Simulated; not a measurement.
# Sc2BN: a trial structure relaxed, part 2 of 3

Where does this trial cell of Sc2BN go when cell and atoms are let free?

DFT PBE, scalar-relativistic, plane waves, PAW. Earlier steps stand in the parts before.

## Step 4: Coarse relaxation

Contents of input.yaml:

```yaml
crystal:
  lattice:
    - [2.96480333, 0.0, 0.0]
    - [0.0, 2.96480333, 0.0]
    - [0.0, 0.0, 12.22161296]
  atoms:
    - { symbol: Sc, position: [0.0, 0.0, 0.332268] }
    - { symbol: Sc, position: [0.0, 0.0, 0.667732] }
    - { symbol: Sc, position: [0.5, 0.5, 0.84064502] }
    - { symbol: Sc, position: [0.5, 0.5, 0.15935498] }
    - { symbol: B, position: [0.5, 0.5, 0.319444] }
    - { symbol: B, position: [0.5, 0.5, 0.680556] }
    - { symbol: "N", position: [0.0, 0.0, 0.0] }
    - { symbol: "N", position: [0.5, 0.5, 0.5] }
basis:
  ecutwfc: 420
kpoints:
  mp_grid: { grid: [6, 6, 2] }
hamiltonian:
  xc: pbe
scf:
  occupations: { method: gaussian, width: 0.1 }
  lower_state_search: "off"
output:
  forces: true
  stress: true
  eigenvalues: true
relax:
  adjacent_minimum: "off"
  f_tol: 0.04
  max_steps: 70
  cell: { stress_tol: 0.4 }
```

Command:

```bash
> dft run input.yaml --threads 1 --pin off --max-ram 2560MiB --backend cpu --events-out ev --progress --plain --runs-dir out
```

The program printed:

```text
Warning: RAYON_NUM_THREADS=1 ignored (pool sized by the plan → 1); use --threads N
Engine: dft, x86_64-unknown-linux-gnu
Pseudopotentials: kind: paw
Pseudopotential: Sc, paw, valence charge 11, recommended cutoff 420 eV (normal), Sc.paw
Pseudopotential: B, paw, valence charge 3, recommended cutoff 420 eV (normal), B.paw
Pseudopotential: N, paw, valence charge 5, recommended cutoff 420 eV (normal), N.paw
Functional definition: PBE
  parameter kappa = 0.804
  parameter beta = 0.06672455060314922
  exchange = pbe_x(kappa = kappa, mu = beta*pi^2/3)
  correlation = pbe_c(beta = beta)
Crystal: 8 atoms, lattice volume = 107.429 Å³
Basis set: ecut = 420 eV, 2053 PW (Γ), exchange–correlation on 40×40×180 points (8 copies of the dense FFT grid, shifted against one another)
Bands: 38, of which v1, the nominal top of the filled ones, is band 30 counted from 1 (29 counted from 0)
Symmetry: 16 space group operations
Space group: P4/mmm (ITA 123), of the structure as read, at distance tolerance 4.8e-5 Å
k-points: 20 of 72
Non-local potential: Sc, projectors of the file, l = 0: 3, l = 1: 2, l = 2: 3, l = 3: 1
Non-local potential: B, projectors of the file, l = 0: 2, l = 1: 2, l = 2: 1
Non-local potential: N, projectors of the file, l = 0: 2, l = 1: 2, l = 2: 1
PAW form: soft (Blöchl's): semilocal exchange-correlation on the pseudo side does not see the compensation charge
PAW one-centre angular grid: Sc, 590 points (default); XC on 64 Gauss nodes
PAW one-centre angular grid: B, 110 points (default); XC on 64 Gauss nodes
PAW one-centre angular grid: N, 110 points (default); XC on 64 Gauss nodes
Initial density: superposition of atomic densities (neutral atoms: chi_scale 0, normalization atom), corrected by the library's trained network
Initial wavefunctions: pseudopotential atomic-orbital guess
Functional: x = pbe(κ = 0.804, μ = 0.2195149727645171), c = pbe(β = 0.06672455060314922)
SCF iter   1: F=—  HF=-9614.019257 eV  |F-HF|=—  |Δ(HF+E_count)|=         —  Δρ=8.15e-3  dr2=8.81e-2  ethr=1.77e-3  ⟨swp⟩=4.8  Hψ=3011  notcnv=0
preconditioner: auto → Kerker (q_TF=auto, 2.476 Å⁻¹)  [metal: Δε(μ)=0.031 eV  Ē_g=5.473 eV  σ=0.100 eV  W_gap=0.17  n_scr=28 (ndim 8)  ℏωp=19.0 eV  f_vac=0.000  D(μ)=5.04/eV (n_scr^D=38)]
SCF iter   2: F=—  HF=-9614.010945 eV  |F-HF|=—  |Δ(HF+E_count)|=   8.31e-3  Δρ=4.09e-3  dr2=2.03e-2  ethr=1.47e-4  ⟨swp⟩=1.4  Hψ=934  notcnv=0
SCF iter   3: F=—  HF=-9614.010346 eV  |F-HF|=—  |Δ(HF+E_count)|=   5.99e-4  Δρ=8.03e-4  dr2=1.11e-3  ethr=3.38e-5  ⟨swp⟩=2.0  Hψ=901  notcnv=0
SCF iter   4: F=—  HF=-9614.010453 eV  |F-HF|=—  |Δ(HF+E_count)|=   1.07e-4  Δρ=1.91e-4  dr2=6.72e-5  ethr=1.84e-6  ⟨swp⟩=2.1  Hψ=913  notcnv=0
SCF iter   5: F=—  HF=-9614.010421 eV  |F-HF|=—  |Δ(HF+E_count)|=   3.24e-5  Δρ=6.19e-5  dr2=8.80e-6  ethr=1.12e-7  ⟨swp⟩=2.2  Hψ=897  notcnv=0
SCF iter   6: F=—  HF=-9614.010421 eV  |F-HF|=—  |Δ(HF+E_count)|=   6.61e-8  Δρ=1.54e-5  dr2=9.39e-7  ethr=1.47e-8  ⟨swp⟩=2.0  Hψ=961  notcnv=0
SCF iter   7: F=—  HF=-9614.010421 eV  |F-HF|=—  |Δ(HF+E_count)|=   1.87e-8  Δρ=6.34e-6  dr2=2.31e-7  ethr=1.57e-9  ⟨swp⟩=1.1  Hψ=715  notcnv=0
SCF iter   8: F=-9614.010421 eV  HF=-9614.010421 eV  |F-HF|=1.05e-8  |Δ(HF+E_count)|=   3.17e-9  Δρ=2.18e-6  dr2=1.56e-8  ethr=1.67e-10  ⟨swp⟩=8.7  Hψ=2616  notcnv=0
SCF 1 converged in 8 iterations: F = -9614.010421 eV  dr2 = 1.56e-8
relax step   1: F+E_penalty+E_count = -9614.01042078 eV  Δ(F+E_penalty+E_count) = +0.000e0 eV  max|allowed force component| = 7.270e0 eV/Å  Δτ_max = 0.0000 Å  P = +24.891 GPa  Ω = 107.429 Å³  (8 SCF iters, dr2 threshold 1.00e-7 eV, accepted)
Crystal: 8 atoms, lattice volume = 111.166 Å³
Basis set: ecut = 420 eV, 2167 PW (Γ), exchange–correlation on 40×40×180 points (8 copies of the dense FFT grid, shifted against one another)
Initial density: handed on by an earlier stage of this run
Initial wavefunctions: those handed on with the density
SCF iter   1: F=—  HF=-9621.696193 eV  |F-HF|=—  |Δ(HF+E_count)|=         —  Δρ=6.51e-2  dr2=1.26e1  ethr=3.10e-3  ⟨swp⟩=9.1  Hψ=3397  notcnv=0
preconditioner: auto → Kerker (q_TF=auto, 2.462 Å⁻¹)  [metal: Δε(μ)=0.055 eV  Ē_g=6.165 eV  σ=0.100 eV  W_gap=0.30  n_scr=28 (ndim 8)  ℏωp=18.6 eV  f_vac=0.000  D(μ)=3.16/eV (n_scr^D=20)]
SCF iter   2: F=—  HF=-9620.274124 eV  |F-HF|=—  |Δ(HF+E_count)|=    1.42e0  Δρ=2.30e-2  dr2=2.82e0  ethr=3.10e-3  ⟨swp⟩=2.0  Hψ=1278  notcnv=0  defer=48
SCF iter   3: F=—  HF=-9619.853300 eV  |F-HF|=—  |Δ(HF+E_count)|=   4.21e-1  Δρ=1.21e-2  dr2=3.71e-1  ethr=3.10e-3  ⟨swp⟩=2.0  Hψ=1045  notcnv=0  defer=44
SCF iter   4: F=—  HF=-9619.774524 eV  |F-HF|=—  |Δ(HF+E_count)|=   7.88e-2  Δρ=8.63e-3  dr2=2.79e-1  ethr=6.18e-4  ⟨swp⟩=2.0  Hψ=1198  notcnv=0  defer=47
SCF iter   5: F=—  HF=-9619.751457 eV  |F-HF|=—  |Δ(HF+E_count)|=   2.31e-2  Δρ=1.62e-3  dr2=7.41e-3  ethr=4.64e-4  ⟨swp⟩=1.2  Hψ=727  notcnv=0  defer=47
SCF iter   6: F=—  HF=-9619.750674 eV  |F-HF|=—  |Δ(HF+E_count)|=   7.83e-4  Δρ=1.12e-3  dr2=4.25e-3  ethr=1.24e-5  ⟨swp⟩=2.0  Hψ=997  notcnv=0  defer=47
SCF iter   7: F=—  HF=-9619.750592 eV  |F-HF|=—  |Δ(HF+E_count)|=   8.13e-5  Δρ=2.08e-4  dr2=2.45e-4  ethr=7.09e-6  ⟨swp⟩=1.2  Hψ=717  notcnv=0  defer=47
SCF iter   8: F=—  HF=-9619.750835 eV  |F-HF|=—  |Δ(HF+E_count)|=   2.42e-4  Δρ=1.08e-4  dr2=6.43e-5  ethr=4.09e-7  ⟨swp⟩=1.2  Hψ=729  notcnv=0  defer=47
SCF iter   9: F=—  HF=-9619.750833 eV  |F-HF|=—  |Δ(HF+E_count)|=   1.25e-6  Δρ=6.16e-5  dr2=2.06e-5  ethr=1.07e-7  ⟨swp⟩=1.1  Hψ=715  notcnv=0  defer=47
SCF iter  10: F=-9619.750832 eV  HF=-9619.750833 eV  |F-HF|=2.25e-7  |Δ(HF+E_count)|=   7.59e-7  Δρ=1.14e-5  dr2=3.02e-7  ethr=1.33e-9  ⟨swp⟩=9.7  Hψ=3342  notcnv=0
the search or the solves at the SCF's close seem to have found levels that the self-consistency loop had missed (the run counts 1). By its estimate they hold under 1e-12 electrons; where the run keeps them, the occupations were computed again with them
SCF 2 converged in 10 iterations: F = -9619.750832 eV  dr2 = 3.02e-7
relax step   2: F+E_penalty+E_count = -9619.75083235 eV  Δ(F+E_penalty+E_count) = -5.740e0 eV  max|allowed force component| = 4.740e0 eV/Å  Δτ_max = 0.1946 Å  P = +5.525 GPa  Ω = 111.166 Å³  energy of the carried Pulay correction = -5.606e-3 eV  (10 SCF iters, dr2 threshold 8.00e-7 eV, accepted)
Crystal: 8 atoms, lattice volume = 108.919 Å³
Basis set: ecut = 420 eV, 2141 PW (Γ), exchange–correlation on 40×40×180 points (8 copies of the dense FFT grid, shifted against one another)
iter 1 solved again at ethr=1.78e-3 eV; its pass at ethr=3.10e-3 eV (dr2=1.07e0 eV) is discarded
SCF iter   1: F=—  HF=-9622.918494 eV  |F-HF|=—  |Δ(HF+E_count)|=         —  Δρ=2.19e-2  dr2=1.07e0  ethr=1.78e-3  ⟨swp⟩=1.0  Hψ=4313  notcnv=0
preconditioner: auto → Kerker (q_TF=auto, 2.470 Å⁻¹)  [metal: Δε(μ)=0.082 eV  Ē_g=6.149 eV  σ=0.100 eV  W_gap=0.39  n_scr=28 (ndim 8)  ℏωp=18.8 eV  f_vac=0.000  D(μ)=2.36/eV (n_scr^D=6)]
SCF iter   2: F=—  HF=-9622.782507 eV  |F-HF|=—  |Δ(HF+E_count)|=   1.36e-1  Δρ=8.31e-3  dr2=2.29e-1  ethr=1.78e-3  ⟨swp⟩=2.0  Hψ=1049  notcnv=0
SCF iter   3: F=—  HF=-9622.742045 eV  |F-HF|=—  |Δ(HF+E_count)|=   4.05e-2  Δρ=2.90e-3  dr2=4.80e-2  ethr=3.81e-4  ⟨swp⟩=1.8  Hψ=967  notcnv=0  defer=7
SCF iter   4: F=—  HF=-9622.730971 eV  |F-HF|=—  |Δ(HF+E_count)|=   1.11e-2  Δρ=1.09e-3  dr2=4.69e-3  ethr=7.99e-5  ⟨swp⟩=2.0  Hψ=947  notcnv=0  defer=7
SCF iter   5: F=—  HF=-9622.730350 eV  |F-HF|=—  |Δ(HF+E_count)|=   6.21e-4  Δρ=4.88e-4  dr2=4.35e-4  ethr=7.81e-6  ⟨swp⟩=2.0  Hψ=933  notcnv=0  defer=7
SCF iter   6: F=—  HF=-9622.730705 eV  |F-HF|=—  |Δ(HF+E_count)|=   3.55e-4  Δρ=1.23e-4  dr2=4.61e-5  ethr=7.25e-7  ⟨swp⟩=2.0  Hψ=1000  notcnv=0  defer=27
SCF iter   7: F=—  HF=-9622.730706 eV  |F-HF|=—  |Δ(HF+E_count)|=   8.10e-7  Δρ=3.43e-5  dr2=4.38e-6  ethr=7.69e-8  ⟨swp⟩=2.0  Hψ=848  notcnv=0  defer=29
SCF iter   8: F=—  HF=-9622.730705 eV  |F-HF|=—  |Δ(HF+E_count)|=   2.28e-7  Δρ=1.37e-5  dr2=1.01e-6  ethr=1.33e-9  ⟨swp⟩=9.3  Hψ=3193  notcnv=0
SCF iter   9: F=-9622.730705 eV  HF=-9622.730705 eV  |F-HF|=3.77e-8  |Δ(HF+E_count)|=   7.36e-8  Δρ=4.57e-6  dr2=5.96e-8  ethr=1.33e-9  ⟨swp⟩=3.5  Hψ=2052  notcnv=0
SCF 3 converged in 9 iterations: F = -9622.730705 eV  dr2 = 5.96e-8
relax step   3: F+E_penalty+E_count = -9622.73070530 eV  Δ(F+E_penalty+E_count) = -2.980e0 eV  max|allowed force component| = 2.738e0 eV/Å  Δτ_max = 0.1450 Å  P = -0.163 GPa  Ω = 108.919 Å³  energy of the carried Pulay correction = -2.259e-3 eV  (9 SCF iters, dr2 threshold 8.00e-7 eV, accepted)
[... from here on, the SCF cycles and remarks between the steps are left out ...]
relax step   4: F+E_penalty+E_count = -9624.13061169 eV  Δ(F+E_penalty+E_count) = -1.400e0 eV  max|allowed force component| = 1.660e0 eV/Å  Δτ_max = 0.0921 Å  P = -0.958 GPa  Ω = 105.542 Å³  energy of the carried Pulay correction = +2.905e-3 eV  (7 SCF iters, dr2 threshold 8.00e-7 eV, accepted)
relax step   5: F+E_penalty+E_count = -9624.93728897 eV  Δ(F+E_penalty+E_count) = -8.067e-1 eV  max|allowed force component| = 1.290e0 eV/Å  Δτ_max = 0.1650 Å  P = +2.196 GPa  Ω = 102.398 Å³  energy of the carried Pulay correction = +7.862e-3 eV  (7 SCF iters, dr2 threshold 8.00e-7 eV, accepted)
relax step   6: F+E_penalty+E_count = -9625.12577013 eV  Δ(F+E_penalty+E_count) = -1.885e-1 eV  max|allowed force component| = 8.090e-1 eV/Å  Δτ_max = 0.0589 Å  P = +2.679 GPa  Ω = 102.661 Å³  energy of the carried Pulay correction = +7.441e-3 eV  (7 SCF iters, dr2 threshold 8.00e-7 eV, accepted)
relax step   7: F+E_penalty+E_count = -9625.26978909 eV  Δ(F+E_penalty+E_count) = -1.440e-1 eV  max|allowed force component| = 1.038e0 eV/Å  Δτ_max = 0.1458 Å  P = +3.740 GPa  Ω = 104.676 Å³  energy of the carried Pulay correction = +4.256e-3 eV  (8 SCF iters, dr2 threshold 8.00e-7 eV, accepted)
relax step   8: F+E_penalty+E_count = -9625.29017160 eV  Δ(F+E_penalty+E_count) = -2.038e-2 eV  max|allowed force component| = 1.941e-1 eV/Å  Δτ_max = 0.0355 Å  P = -2.541 GPa  Ω = 109.306 Å³  energy of the carried Pulay correction = -2.841e-3 eV  (7 SCF iters, dr2 threshold 8.00e-7 eV, accepted)
relax step   9: F+E_penalty+E_count = -9625.31501183 eV  Δ(F+E_penalty+E_count) = -2.484e-2 eV  max|allowed force component| = 1.318e-1 eV/Å  Δτ_max = 0.0139 Å  P = -0.063 GPa  Ω = 106.972 Å³  energy of the carried Pulay correction = +6.983e-4 eV  (6 SCF iters, dr2 threshold 8.00e-7 eV, accepted)
relax step  10: F+E_penalty+E_count = -9625.31825843 eV  Δ(F+E_penalty+E_count) = -3.247e-3 eV  max|allowed force component| = 9.152e-3 eV/Å  Δτ_max = 0.0137 Å  P = -0.001 GPa  Ω = 106.957 Å³  energy of the carried Pulay correction = +7.222e-4 eV  (6 SCF iters, dr2 threshold 8.00e-7 eV, accepted)
relax step  11: F+E_penalty+E_count = -9625.38164817 eV  Δ(F+E_penalty+E_count) = -6.339e-2 eV  max|allowed force component| = 8.809e-3 eV/Å  Δτ_max = 0.0000 Å  P = +0.594 GPa  Ω = 106.957 Å³  stress off target by 9.49e-1 GPa  SCF on the basis re-selected at this cell (its energy is not comparable with the rows above)  (6 SCF iters)
relax step  12: F+E_penalty+E_count = -9625.38295242 eV  Δ(F+E_penalty+E_count) = -1.304e-3 eV  max|allowed force component| = 1.287e-2 eV/Å  Δτ_max = 0.0048 Å  P = +0.075 GPa  Ω = 107.545 Å³  energy of the carried Pulay correction = -9.153e-4 eV  (6 SCF iters, dr2 threshold 8.00e-7 eV, accepted)
iter 1 solved again at ethr=6.04e-7 eV; its pass at ethr=3.10e-3 eV (dr2=3.62e-4 eV) is discarded
SCF iter   1: F=—  HF=-9625.384068 eV  |F-HF|=—  |Δ(HF+E_count)|=         —  Δρ=2.95e-5  dr2=1.63e-7  ethr=6.04e-7  ⟨swp⟩=3.2  Hψ=4774  notcnv=0
eigensolver tolerance schedule: the retry pair's looser diagonalisation over-reported the residual by 2217.15 of it (diagonalisation noise at 0.76 of the residual, at the tolerance the schedule requests for it); recorded, not acted on — ethr = c·dr2/N_el stays at c = 1.0e-1
preconditioner: auto → Kerker (q_TF=auto, 2.475 Å⁻¹)  [metal: Δε(μ)=0.021 eV  Ē_g=6.881 eV  σ=0.100 eV  W_gap=0.12  n_scr=26 (ndim 8)  ℏωp=18.9 eV  f_vac=0.000  D(μ)=5.16/eV (n_scr^D=48)]
SCF iter   2: F=—  HF=-9625.384033 eV  |F-HF|=—  |Δ(HF+E_count)|=   3.46e-5  Δρ=1.55e-5  dr2=6.01e-8  ethr=2.72e-10  ⟨swp⟩=2.7  Hψ=1406  notcnv=0
SCF iter   3: F=—  HF=-9625.384034 eV  |F-HF|=—  |Δ(HF+E_count)|=   2.06e-7  Δρ=4.12e-6  dr2=1.10e-8  ethr=1.00e-10  ⟨swp⟩=2.0  Hψ=960  notcnv=0
iter 4 did not close the SCF: its close was put off for the readings that it lacked (scf_convergence_deferred on its scf_iter line)
SCF iter   4: F=-9625.384034 eV  HF=-9625.384034 eV  |F-HF|=1.28e-9  |Δ(HF+E_count)|=   1.15e-8  Δρ=6.49e-7  dr2=1.71e-9  ethr=1.83e-11  ⟨swp⟩=2.0  Hψ=1005  notcnv=0
iter 5 did not close the SCF: its close was put off for the readings that it lacked (scf_convergence_deferred on its scf_iter line)
SCF iter   5: F=-9625.384034 eV  HF=-9625.384034 eV  |F-HF|=2.64e-10  |Δ(HF+E_count)|=  2.62e-10  Δρ=3.05e-7  dr2=3.37e-10  ethr=2.85e-12  ⟨swp⟩=2.1  Hψ=944  notcnv=0
SCF iter   6: F=-9625.384034 eV  HF=-9625.384034 eV  |F-HF|=2.18e-11  |Δ(HF+E_count)|=  5.09e-11  Δρ=9.90e-8  dr2=2.38e-11  ethr=1.00e-12  ⟨swp⟩=3.0  Hψ=2143  notcnv=0
SCF 13 converged in 6 iterations: F = -9625.384034 eV  dr2 = 2.38e-11
relax step  13: F+E_penalty+E_count = -9625.38403367 eV  Δ(F+E_penalty+E_count) = -1.081e-3 eV  max|allowed force component| = 1.263e-2 eV/Å  Δτ_max = 0.0000 Å  P = +0.086 GPa  Ω = 107.545 Å³  stress off target by 1.10e-1 GPa  SCF on the basis re-selected at this cell (its energy is not comparable with the rows above)  (6 SCF iters)
basis re-selected at this cell: Δ(F+E_penalty+E_count) = -1.081e-3 eV, ΔP = +0.011 GPa vs the last step (what re-selecting the basis moved, of the pressure what is left beyond the Pulay correction that the steps carried, after the strain that the cell walked since its last selection, with what the two solves' SCF thresholds leave and, on support functions, any second-order correction that the steps lacked; it is no measure of the basis error at this ecutwfc). This SCF's stress stands 1.10e-1 GPa from its target on what of the cell is left free (relax.cell.stress_tol is 4.00e-1 GPa) and its largest allowed force component is 1.26e-2 eV/Å (relax.f_tol is 4.00e-2 eV/Å): within both
SCF converged after 6 iterations
Free energy (F): -9625.384034 eV
Harris-Foulkes:  -9625.384034 eV  (|F-HF|=2.18e-11)
Internal energy: -9625.358217 eV  (E = F + TS)
E sigma→0 (E₀):  -9625.371126 eV
Entropy (-TS):   -0.025816 eV (-3.227 meV/atom)
Fermi energy:    11.629136 eV
--- Per-component energies (eV) ---
  E_band       = -524.866281
  E_kinetic    = 1407.532061
  E_local      = -3409.512360  (includes V_loc(G=0)·N_el)
  E_nonlocal   = 449.038113
  E_hartree    = 1143.634498
  E_xc         = -605.214075
  E_vxc        = -750.323375  (∫ρ·V_xc dr)
  E_paw        = -4234.121479  (= ΣΔE_a)
  E_vpaw       = -508.869925  (= ΣTr[D̂ρ^β])
  E_aug_tail   = 0.000220  (compensation charges beyond the density's cutoff)
  E_ewald      = -4376.715195
  E_smearing   = -0.025816  (= −TS)
  E_closure    = -0.000000  (closes the sum)
  Σ components = -9625.384034   (vs F -9625.384034, Δ=0.00e0)
--- Forces (eV/Å), atoms counted from 1 ---
  atom   1  Sc    -0.00000000    -0.00000000    -0.00547985
  atom   2  Sc     0.00000000     0.00000000     0.00547985
  atom   3  Sc     0.00000000     0.00000000     0.01263041
  atom   4  Sc    -0.00000000    -0.00000000    -0.01263041
  atom   5  B      0.00000000     0.00000000     0.01111196
  atom   6  B     -0.00000000    -0.00000000    -0.01111196
  atom   7  N     -0.00000000     0.00000000     0.00000000
  atom   8  N     -0.00000000    -0.00000000     0.00000000
  max |Σ_I F_I| component: 1.73e-18 eV/Å
--- Stress (GPa, compression-positive) ---
        0.110242      -0.000000       0.000000
       -0.000000       0.110242       0.000000
        0.000000       0.000000       0.036605
  P = ⅓ Tr σ = 0.0857 GPa (0.857 kbar)
--- Band table (eV; the first three rows and the last of 20) ---
  k-point 0: bands = ["-38.1719", "-38.0252", "-37.4116", "-37.3777", "-17.2362", "-16.7033", "-16.7033", "-16.5990", "-16.5990", "-16.4387", "-16.4369", "-16.1197", "-15.9348", "-15.9348", "-15.9034", "-15.9034", "-6.3138", "-2.0867", "0.8465", "5.4174", "6.3660", "6.8404", "6.8404", "7.9047", "9.6742", "9.6742", "10.4479", "10.6955", "11.2789", "11.9210", "12.0364", "12.7571", "12.7571", "12.8124", "12.8703", "12.8703", "13.0603", "13.6137"]
  k-point 1: bands = ["-38.1718", "-38.0252", "-37.4113", "-37.3780", "-17.2326", "-16.7032", "-16.7032", "-16.5992", "-16.5992", "-16.5390", "-16.3006", "-16.1593", "-15.9341", "-15.9341", "-15.9040", "-15.9040", "-6.3134", "-2.0881", "0.8469", "5.3700", "6.6162", "6.8411", "6.8411", "7.5553", "9.6675", "9.6675", "10.8234", "10.8924", "10.9210", "11.7261", "12.3238", "12.5621", "12.6419", "12.6419", "12.9827", "13.0631", "13.0631", "14.1748"]
  k-point 2: bands = ["-38.1671", "-38.0207", "-37.4067", "-37.3730", "-17.2275", "-16.7644", "-16.6975", "-16.6502", "-16.5940", "-16.4284", "-16.4245", "-16.1231", "-16.0011", "-15.9553", "-15.9267", "-15.8962", "-6.2201", "-1.9680", "1.0303", "5.2872", "6.5251", "6.5569", "6.7689", "8.0975", "8.8372", "9.6778", "10.5553", "10.7695", "10.9321", "11.7216", "11.9221", "12.4183", "12.4468", "12.4667", "12.6752", "13.2703", "13.5152", "13.7131"]
  k-point 19: bands = ["-38.1348", "-37.9907", "-37.3709", "-37.3387", "-17.1622", "-16.8846", "-16.8846", "-16.7644", "-16.7644", "-16.3858", "-16.3534", "-16.1400", "-16.1400", "-16.1299", "-16.1007", "-16.1007", "-5.8002", "-1.3636", "1.4413", "5.0439", "5.0439", "7.1857", "7.5274", "7.5274", "7.9048", "8.2512", "10.0058", "10.0058", "10.5593", "10.5593", "12.2190", "12.2626", "12.6433", "12.6433", "13.0271", "14.8984", "15.1043", "15.1809"]
--- Relaxed structure (11 steps of the walk, 11 accepted, 2 SCFs on fresh bases) ---
  F+E_penalty+E_count = -9625.38403367 eV   max|allowed force component| = 1.263e-2 eV/Å   (the final SCF, on the basis selected at the relaxed cell)
  cell:  # Å, volume = 107.5445 Å³
    - [3.3011082447670046, -2.102007794884558e-34, 8.662502194662598e-34]
    - [-1.4113480908510606e-33, 3.3011082447670046, 6.944132893815059e-35]
    - [3.0758082962534263e-33, 2.862534041035782e-34, 9.86890066785591]
  atoms:
    - { symbol: Sc, position: [-2.581790268109747e-33, -3.960469469104323e-34, 0.3490599213831275] }
    - { symbol: Sc, position: [-4.222024440790468e-33, -3.960469469104323e-34, 0.6509400786168723] }
    - { symbol: Sc, position: [0.49999999999999994, 0.49999999999999994, 0.8703787559192981] }
    - { symbol: Sc, position: [0.49999999999999994, 0.49999999999999994, 0.1296212440807017] }
    - { symbol: B, position: [0.49999999999999994, 0.49999999999999994, 0.3531692523161805] }
    - { symbol: B, position: [0.49999999999999994, 0.49999999999999994, 0.6468307476838194] }
    - { symbol: N, position: [5.254606470137933e-33, 2.631854673732556e-35, 1.874038309731932e-19] }
    - { symbol: N, position: [0.49999999999999994, 0.49999999999999994, 0.49999999999999994] }
```

It took 2.5 min on 1 thread of Intel Xeon at 2.50GHz (Skylake/Cascade Lake), shared host; peak memory 0.42 GiB.

The steps of the relaxation:

| step | energy from step 1 (eV/cell) | largest force component (eV/Å) | pressure (GPa) | volume (Å³) |
| --- | --- | --- | --- | --- |
| 1 | 0.0000 | 7.2697 | 24.89 | 107.43 |
| 2 | -5.7404 | 4.7397 | 5.52 | 111.17 |
| 3 | -8.7203 | 2.7378 | -0.16 | 108.92 |
| 4 | -10.1202 | 1.6604 | -0.96 | 105.54 |
| 5 | -10.9269 | 1.2901 | 2.20 | 102.40 |
| 6 | -11.1153 | 0.8090 | 2.68 | 102.66 |
| 7 | -11.2594 | 1.0380 | 3.74 | 104.68 |
| 8 | -11.2798 | 0.1941 | -2.54 | 109.31 |
| 9 | -11.3046 | 0.1318 | -0.06 | 106.97 |
| 10 | -11.3078 | 0.0092 | 0.00 | 106.96 |
| 11 | -11.3712 | 0.0088 | 0.59 | 106.96 |
| 12 | -11.3725 | 0.0129 | 0.07 | 107.54 |
| 13 | -11.3736 | 0.0126 | 0.09 | 107.54 |

Step 1 is the start. Steps 11, 13 each repeat the geometry before them on a plane-wave basis chosen anew, so the energy can jump there without any move.

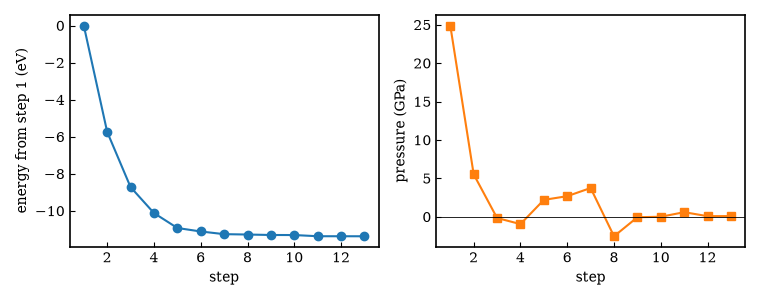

Energy and pressure along the relaxation.

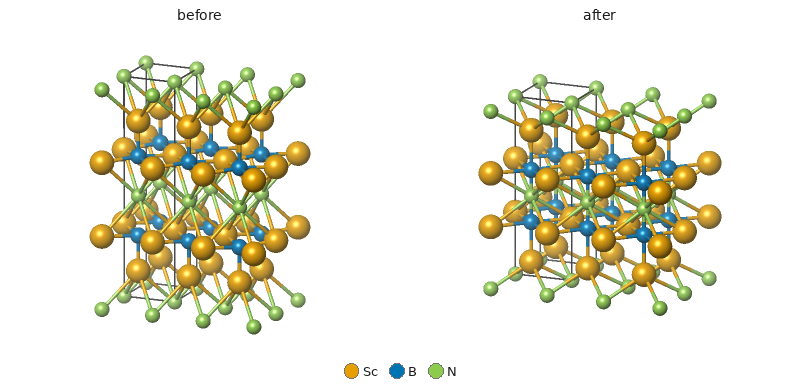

The structure before (left) and after (right) the relaxation, drawn at the same scale.

|  | before | after | change |
| --- | --- | --- | --- |
| a (Å) | 2.965 | 3.301 | +11.3 % |
| b (Å) | 2.965 | 3.301 | +11.3 % |
| c (Å) | 12.222 | 9.869 | -19.3 % |
| volume (Å³/atom) | 13.43 | 13.44 | +0.1 % |
| shortest distance (Å) | 1.957 | 1.449 | -25.9 % |
| space group (0.01 Å) | P4/mmm | P4/mmm | same |

The run keeps the 16 symmetry operations of the start, so it could not have lowered the symmetry.

(Continued in part 3 of 3.)
